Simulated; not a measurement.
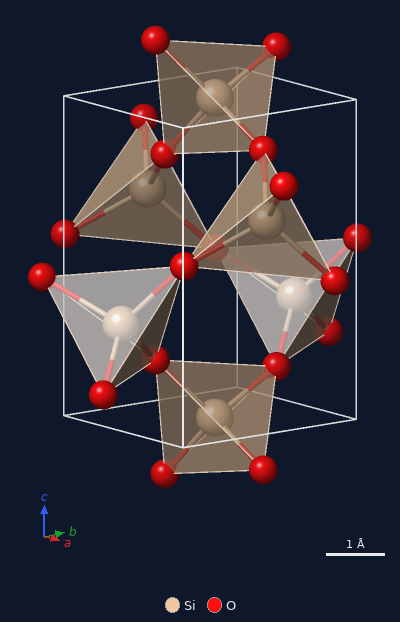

**Figure 1.** The structure as given in the input (polyhedral view of the cell of the calculation, seen slightly off an axis; polyhedra are completed across the faces of the cell).

# Run report: SiO2, geometry relaxation (part 1 of 3)

SiO2 (P3₁21, 9 atoms in the cell), computed with DFT, PBE, plane waves, PAW, no spin polarisation.

The structure derives from a Materials Project entry. Some settings of this run were made unusual or wrong on purpose.

### Log
```
The last accepted step is kept in [file] (removed where the run ends without a failure and the disk answers)
Engine: dft, x86_64-unknown-linux-gnu
Pseudopotentials: kind: paw
Pseudopotential: Si, paw, valence charge 4, recommended cutoff 420 eV (normal), Si.paw
Pseudopotential: O, paw, valence charge 6, recommended cutoff 420 eV (normal), O.paw
Functional definition: PBE
  parameter kappa = 0.804
  parameter beta = 0.06672455060314922
  exchange = pbe_x(kappa = kappa, mu = beta*pi^2/3)
  correlation = pbe_c(beta = beta)
Crystal: 9 atoms, lattice volume = 127.456 Å³
Basis set: ecut = 420 eV, 2557 PW (Γ), exchange–correlation on 72×72×80 points (8 copies of the dense FFT grid, shifted against one another)
Bands: 33, of which v1, the nominal top of the filled ones, is band 24 counted from 1 (23 counted from 0)
Symmetry: 6 space group operations
Space group: P3121 (ITA 152), of the structure as read, at distance tolerance 5.0e-5 Å
k-points: 24 of 144 (time reversal used)
Non-local potential: Si, projectors of the file, l = 0: 2, l = 1: 2, l = 2: 2
Non-local potential: O, projectors of the file, l = 0: 2, l = 1: 2, l = 2: 1
PAW form: soft (Blöchl's): semilocal exchange-correlation on the pseudo side does not see the compensation charge
PAW one-centre angular grid: Si, 110 points (default); XC on 64 Gauss nodes
PAW one-centre angular grid: O, 110 points (default); XC on 64 Gauss nodes
Initial density: superposition of atomic densities (neutral atoms: chi_scale 0, normalization atom), corrected by the library's trained network
Initial wavefunctions: pseudopotential atomic-orbital guess
Functional: x = pbe(κ = 0.804, μ = 0.2195149727645171), c = pbe(β = 0.06672455060314922)
SCF iter   1: F=—  HF=-5322.136906 eV  |F-HF|=—  |Δ(HF+E_count)|=         —  Δρ=1.66e-3  dr2=2.13e-3  ethr=1.77e-3  ⟨swp⟩=7.2  Hψ=4206  notcnv=0  defer=2
SCF iter   2: F=—  HF=-5322.141493 eV  |F-HF|=—  |Δ(HF+E_count)|=   4.59e-3  Δρ=1.90e-3  dr2=3.25e-3  ethr=4.44e-6  ⟨swp⟩=2.8  Hψ=1800  notcnv=0  defer=48  κ⁻¹=1.0e0(r=1)
SCF iter   3: F=—  HF=-5322.140492 eV  |F-HF|=—  |Δ(HF+E_count)|=   1.00e-3  Δρ=4.83e-4  dr2=1.99e-4  ethr=4.44e-6  ⟨swp⟩=2.0  Hψ=1455  notcnv=0  defer=48  κ⁻¹=1.0e0(r=1)
SCF iter   4: F=—  HF=-5322.140442 eV  |F-HF|=—  |Δ(HF+E_count)|=   4.94e-5  Δρ=1.88e-4  dr2=4.42e-5  ethr=4.14e-7  ⟨swp⟩=2.2  Hψ=1270  notcnv=0  defer=48  κ⁻¹=1.0e0(r=1)
SCF iter   5: F=—  HF=-5322.140426 eV  |F-HF|=—  |Δ(HF+E_count)|=   1.63e-5  Δρ=7.64e-5  dr2=5.49e-6  ethr=9.21e-8  ⟨swp⟩=2.0  Hψ=1176  notcnv=0  defer=48  κ⁻¹=1.0e0(r=1)
SCF iter   6: F=—  HF=-5322.140428 eV  |F-HF|=—  |Δ(HF+E_count)|=   2.58e-6  Δρ=1.28e-4  dr2=1.45e-5  ethr=1.14e-8  ⟨swp⟩=2.0  Hψ=1320  notcnv=0  defer=48  κ⁻¹=1.0e0(r=1)
SCF iter   7: F=—  HF=-5322.140424 eV  |F-HF|=—  |Δ(HF+E_count)|=   4.45e-6  Δρ=1.54e-5  dr2=3.13e-7  ethr=1.14e-8  ⟨swp⟩=2.0  Hψ=1307  notcnv=0  defer=48  κ⁻¹=1.0e0(r=1)
SCF iter   8: F=-5322.140424 eV  HF=-5322.140424 eV  |F-HF|=6.98e-8  |Δ(HF+E_count)|=   8.85e-8  Δρ=7.51e-6  dr2=8.60e-8  ethr=2.08e-10  ⟨swp⟩=11.7  Hψ=3800  notcnv=0
SCF 1 converged in 8 iterations: F = -5322.140424 eV  dr2 = 8.60e-8
  greatest PAW one-centre occupation: 0.858 electrons in one spin orbital (limit 2), on the O atom at site 8 (counted from 0), in its partial waves of l = 0
relax step   1: F+E_penalty+E_count = -5322.14042386 eV  Δ(F+E_penalty+E_count) = +0.000e0 eV  max|allowed force component| = 2.131e-1 eV/Å  Δτ_max = 0.0000 Å  P = -5.511 GPa  Ω = 127.456 Å³  fix = [volume]  reactions: volume -5.511 GPa  (8 SCF iters, dr2 threshold 1.00e-7 eV, accepted)
Initial density: handed on by an earlier stage of this run
Initial wavefunctions: those handed on with the density
iter 1 solved again at ethr=2.60e-6 eV; its pass at ethr=3.10e-3 eV (dr2=1.25e-3 eV) is discarded
SCF iter   1: F=—  HF=-5322.149032 eV  |F-HF|=—  |Δ(HF+E_count)|=         —  Δρ=1.25e-3  dr2=1.27e-3  ethr=2.60e-6  ⟨swp⟩=3.0  Hψ=4212  notcnv=0
SCF iter   2: F=—  HF=-5322.148893 eV  |F-HF|=—  |Δ(HF+E_count)|=   1.39e-4  Δρ=8.30e-4  dr2=6.39e-4  ethr=2.60e-6  ⟨swp⟩=2.1  Hψ=1562  notcnv=0  κ⁻¹=1.0e0(r=1)
SCF iter   3: F=—  HF=-5322.148693 eV  |F-HF|=—  |Δ(HF+E_count)|=   2.00e-4  Δρ=4.11e-4  dr2=1.53e-4  ethr=1.33e-6  ⟨swp⟩=2.0  Hψ=1325  notcnv=0  κ⁻¹=1.0e0(r=1)
SCF iter   4: F=—  HF=-5322.148658 eV  |F-HF|=—  |Δ(HF+E_count)|=   3.54e-5  Δρ=1.84e-4  dr2=3.48e-5  ethr=3.19e-7  ⟨swp⟩=2.0  Hψ=1316  notcnv=0  κ⁻¹=1.0e0(r=1)
SCF iter   5: F=—  HF=-5322.148646 eV  |F-HF|=—  |Δ(HF+E_count)|=   1.20e-5  Δρ=4.64e-5  dr2=2.25e-6  ethr=7.26e-8  ⟨swp⟩=2.0  Hψ=1224  notcnv=0  κ⁻¹=1.0e0(r=1)
SCF iter   6: F=—  HF=-5322.148646 eV  |F-HF|=—  |Δ(HF+E_count)|=   3.17e-7  Δρ=6.62e-5  dr2=3.91e-6  ethr=1.87e-9  ⟨swp⟩=7.5  Hψ=4212  notcnv=0  κ⁻¹=1.0e0(r=1)
SCF iter   7: F=-5322.148645 eV  HF=-5322.148645 eV  |F-HF|=3.70e-7  |Δ(HF+E_count)|=   1.14e-6  Δρ=2.05e-5  dr2=4.32e-7  ethr=1.87e-9  ⟨swp⟩=3.1  Hψ=3372  notcnv=0
SCF 2 converged in 7 iterations: F = -5322.148645 eV  dr2 = 4.32e-7
relax step   2: F+E_penalty+E_count = -5322.14864452 eV  Δ(F+E_penalty+E_count) = -8.221e-3 eV  max|allowed force component| = 1.637e-1 eV/Å  Δτ_max = 0.0075 Å  P = -5.126 GPa  Ω = 127.456 Å³  energy of the carried Pulay correction = +3.508e-15 eV  fix = [volume]  reactions: volume -5.126 GPa  (7 SCF iters, dr2 threshold 9.00e-7 eV, accepted)
Basis set: ecut = 420 eV, 2545 PW (Γ), exchange–correlation on 72×72×80 points (8 copies of the dense FFT grid, shifted against one another)
iter 1 solved again at ethr=7.52e-5 eV; its pass at ethr=3.10e-3 eV (dr2=3.61e-2 eV) is discarded
SCF iter   1: F=—  HF=-5322.165736 eV  |F-HF|=—  |Δ(HF+E_count)|=         —  Δρ=6.44e-3  dr2=3.81e-2  ethr=7.52e-5  ⟨swp⟩=3.5  Hψ=4231  notcnv=0
SCF iter   2: F=—  HF=-5322.160710 eV  |F-HF|=—  |Δ(HF+E_count)|=   5.03e-3  Δρ=4.85e-3  dr2=2.30e-2  ethr=7.52e-5  ⟨swp⟩=3.6  Hψ=1808  notcnv=0  κ⁻¹=1.0e0(r=1)
SCF iter   3: F=—  HF=-5322.152915 eV  |F-HF|=—  |Δ(HF+E_count)|=   7.79e-3  Δρ=2.09e-3  dr2=3.99e-3  ethr=4.80e-5  ⟨swp⟩=3.1  Hψ=1732  notcnv=0  κ⁻¹=1.0e0(r=1)
SCF iter   4: F=—  HF=-5322.152127 eV  |F-HF|=—  |Δ(HF+E_count)|=   7.88e-4  Δρ=1.12e-3  dr2=1.31e-3  ethr=8.31e-6  ⟨swp⟩=2.2  Hψ=1544  notcnv=0  κ⁻¹=1.0e0(r=1)
SCF iter   5: F=—  HF=-5322.151673 eV  |F-HF|=—  |Δ(HF+E_count)|=   4.54e-4  Δρ=2.53e-4  dr2=6.83e-5  ethr=2.73e-6  ⟨swp⟩=2.0  Hψ=1224  notcnv=0  κ⁻¹=1.0e0(r=1)
SCF iter   6: F=—  HF=-5322.151684 eV  |F-HF|=—  |Δ(HF+E_count)|=   1.12e-5  Δρ=3.66e-4  dr2=1.20e-4  ethr=1.42e-7  ⟨swp⟩=2.0  Hψ=1368  notcnv=0  κ⁻¹=1.0e0(r=1)
SCF iter   7: F=—  HF=-5322.151647 eV  |F-HF|=—  |Δ(HF+E_count)|=   3.72e-5  Δρ=8.99e-5  dr2=8.24e-6  ethr=1.42e-7  ⟨swp⟩=2.0  Hψ=1340  notcnv=0  κ⁻¹=1.0e0(r=1)
SCF iter   8: F=—  HF=-5322.151644 eV  |F-HF|=—  |Δ(HF+E_count)|=   2.19e-6  Δρ=3.50e-5  dr2=1.68e-6  ethr=1.72e-8  ⟨swp⟩=2.0  Hψ=1242  notcnv=0  κ⁻¹=1.0e0(r=1)
SCF iter   9: F=-5322.151643 eV  HF=-5322.151644 eV  |F-HF|=3.72e-7  |Δ(HF+E_count)|=   6.14e-7  Δρ=2.19e-5  dr2=4.35e-7  ethr=1.87e-9  ⟨swp⟩=6.1  Hψ=3410  notcnv=0
SCF 3 converged in 9 iterations: F = -5322.151643 eV  dr2 = 4.35e-7
  greatest PAW one-centre occupation: 0.859 electrons in one spin orbital (limit 2), on the O atom at site 8 (counted from 0), in its partial waves of l = 0
relax step   3: F+E_penalty+E_count = -5322.15164338 eV  Δ(F+E_penalty+E_count) = -2.999e-3 eV  max|allowed force component| = 5.142e-1 eV/Å  Δτ_max = 0.0398 Å  P = -3.032 GPa  Ω = 127.456 Å³  fix = [volume]  reactions: volume -3.032 GPa  (9 SCF iters, dr2 threshold 9.00e-7 eV, accepted)
iter 1 solved again at ethr=5.60e-5 eV; its pass at ethr=3.10e-3 eV (dr2=2.69e-2 eV) is discarded
SCF iter   1: F=—  HF=-5322.174030 eV  |F-HF|=—  |Δ(HF+E_count)|=         —  Δρ=5.38e-3  dr2=2.95e-2  ethr=5.60e-5  ⟨swp⟩=3.6  Hψ=3930  notcnv=0
SCF iter   2: F=—  HF=-5322.166736 eV  |F-HF|=—  |Δ(HF+E_count)|=   7.29e-3  Δρ=3.00e-3  dr2=9.98e-3  ethr=5.60e-5  ⟨swp⟩=3.5  Hψ=1813  notcnv=0  κ⁻¹=1.0e0(r=1)
SCF iter   3: F=—  HF=-5322.162475 eV  |F-HF|=—  |Δ(HF+E_count)|=   4.26e-3  Δρ=1.09e-3  dr2=1.05e-3  ethr=2.08e-5  ⟨swp⟩=3.0  Hψ=1631  notcnv=0  κ⁻¹=1.0e0(r=1)
SCF iter   4: F=—  HF=-5322.162509 eV  |F-HF|=—  |Δ(HF+E_count)|=   3.37e-5  Δρ=1.11e-3  dr2=1.11e-3  ethr=2.19e-6  ⟨swp⟩=2.0  Hψ=1576  notcnv=0  κ⁻¹=1.0e0(r=1)
SCF iter   5: F=—  HF=-5322.162145 eV  |F-HF|=—  |Δ(HF+E_count)|=   3.63e-4  Δρ=9.76e-5  dr2=1.03e-5  ethr=2.19e-6  ⟨swp⟩=2.0  Hψ=1224  notcnv=0  κ⁻¹=1.0e0(r=1)
SCF iter   6: F=—  HF=-5322.162141 eV  |F-HF|=—  |Δ(HF+E_count)|=   4.61e-6  Δρ=8.57e-5  dr2=7.32e-6  ethr=2.15e-8  ⟨swp⟩=2.0  Hψ=1361  notcnv=0  κ⁻¹=1.0e0(r=1)
SCF iter   7: F=—  HF=-5322.162138 eV  |F-HF|=—  |Δ(HF+E_count)|=   2.46e-6  Δρ=3.69e-5  dr2=1.21e-6  ethr=1.52e-8  ⟨swp⟩=2.0  Hψ=1318  notcnv=0  κ⁻¹=1.0e0(r=1)
SCF iter   8: F=-5322.162138 eV  HF=-5322.162138 eV  |F-HF|=3.75e-7  |Δ(HF+E_count)|=   2.29e-7  Δρ=2.12e-5  dr2=4.44e-7  ethr=1.87e-9  ⟨swp⟩=7.0  Hψ=3693  notcnv=0
SCF 4 converged in 8 iterations: F = -5322.162138 eV  dr2 = 4.44e-7
relax step   4: F+E_penalty+E_count = -5322.16213779 eV  Δ(F+E_penalty+E_count) = -1.049e-2 eV  max|allowed force component| = 2.379e-1 eV/Å  Δτ_max = 0.0236 Å  P = -2.375 GPa  Ω = 127.456 Å³  energy of the carried Pulay correction = +1.462e-16 eV  fix = [volume]  reactions: volume -2.375 GPa  (8 SCF iters, dr2 threshold 9.00e-7 eV, accepted)
iter 1 solved again at ethr=1.29e-4 eV; its pass at ethr=3.10e-3 eV (dr2=6.21e-2 eV) is discarded
SCF iter   1: F=—  HF=-5322.206919 eV  |F-HF|=—  |Δ(HF+E_count)|=         —  Δρ=8.37e-3  dr2=6.50e-2  ethr=1.29e-4  ⟨swp⟩=2.5  Hψ=4134  notcnv=0
SCF iter   2: F=—  HF=-5322.192029 eV  |F-HF|=—  |Δ(HF+E_count)|=   1.49e-2  Δρ=4.03e-3  dr2=1.62e-2  ethr=1.29e-4  ⟨swp⟩=3.2  Hψ=1795  notcnv=0  κ⁻¹=1.0e0(r=1)
SCF iter   3: F=—  HF=-5322.184855 eV  |F-HF|=—  |Δ(HF+E_count)|=   7.17e-3  Δρ=1.26e-3  dr2=1.42e-3  ethr=3.37e-5  ⟨swp⟩=3.0  Hψ=1626  notcnv=0  κ⁻¹=1.0e0(r=1)
SCF iter   4: F=—  HF=-5322.184897 eV  |F-HF|=—  |Δ(HF+E_count)|=   4.21e-5  Δρ=1.34e-3  dr2=1.60e-3  ethr=2.96e-6  ⟨swp⟩=2.0  Hψ=1578  notcnv=0  κ⁻¹=1.0e0(r=1)
SCF iter   5: F=—  HF=-5322.184390 eV  |F-HF|=—  |Δ(HF+E_count)|=   5.07e-4  Δρ=1.55e-4  dr2=2.42e-5  ethr=2.96e-6  ⟨swp⟩=2.0  Hψ=1334  notcnv=0  κ⁻¹=1.0e0(r=1)
SCF iter   6: F=—  HF=-5322.184382 eV  |F-HF|=—  |Δ(HF+E_count)|=   7.80e-6  Δρ=1.09e-4  dr2=1.29e-5  ethr=5.04e-8  ⟨swp⟩=2.1  Hψ=1358  notcnv=0  κ⁻¹=1.0e0(r=1)
SCF iter   7: F=—  HF=-5322.184379 eV  |F-HF|=—  |Δ(HF+E_count)|=   3.09e-6  Δρ=8.90e-5  dr2=7.03e-6  ethr=2.68e-8  ⟨swp⟩=2.0  Hψ=1323  notcnv=0  κ⁻¹=1.0e0(r=1)
SCF iter   8: F=—  HF=-5322.184378 eV  |F-HF|=—  |Δ(HF+E_count)|=   1.58e-6  Δρ=4.37e-5  dr2=1.77e-6  ethr=1.46e-8  ⟨swp⟩=2.0  Hψ=1329  notcnv=0  κ⁻¹=1.0e0(r=1)
SCF iter   9: F=-5322.184377 eV  HF=-5322.184377 eV  |F-HF|=1.06e-7  |Δ(HF+E_count)|=   6.09e-7  Δρ=1.02e-5  dr2=1.28e-7  ethr=1.87e-9  ⟨swp⟩=5.4  Hψ=3394  notcnv=0
SCF 5 converged in 9 iterations: F = -5322.184377 eV  dr2 = 1.28e-7
relax step   5: F+E_penalty+E_count = -5322.18437697 eV  Δ(F+E_penalty+E_count) = -2.224e-2 eV  max|allowed force component| = 1.521e-2 eV/Å  Δτ_max = 0.0637 Å  P = -2.185 GPa  Ω = 127.456 Å³  energy of the carried Pulay correction = +7.309e-16 eV  fix = [volume]  reactions: volume -2.185 GPa  (9 SCF iters, dr2 threshold 9.00e-7 eV, accepted)
iter 1 solved again at ethr=3.50e-5 eV; its pass at ethr=3.10e-3 eV (dr2=1.68e-2 eV) is discarded
```

Run time: the run behind this (9 atoms in its input) took 68 s on 2 threads of AMD EPYC (Zen 3), with a peak memory of 0.41 GiB. The command was `dft run input.yaml --threads 2 --pin off --max-ram 5120MiB --backend cpu --events-out ev --progress --plain --runs-dir out`. The host was shared with other jobs. The program was a development build.
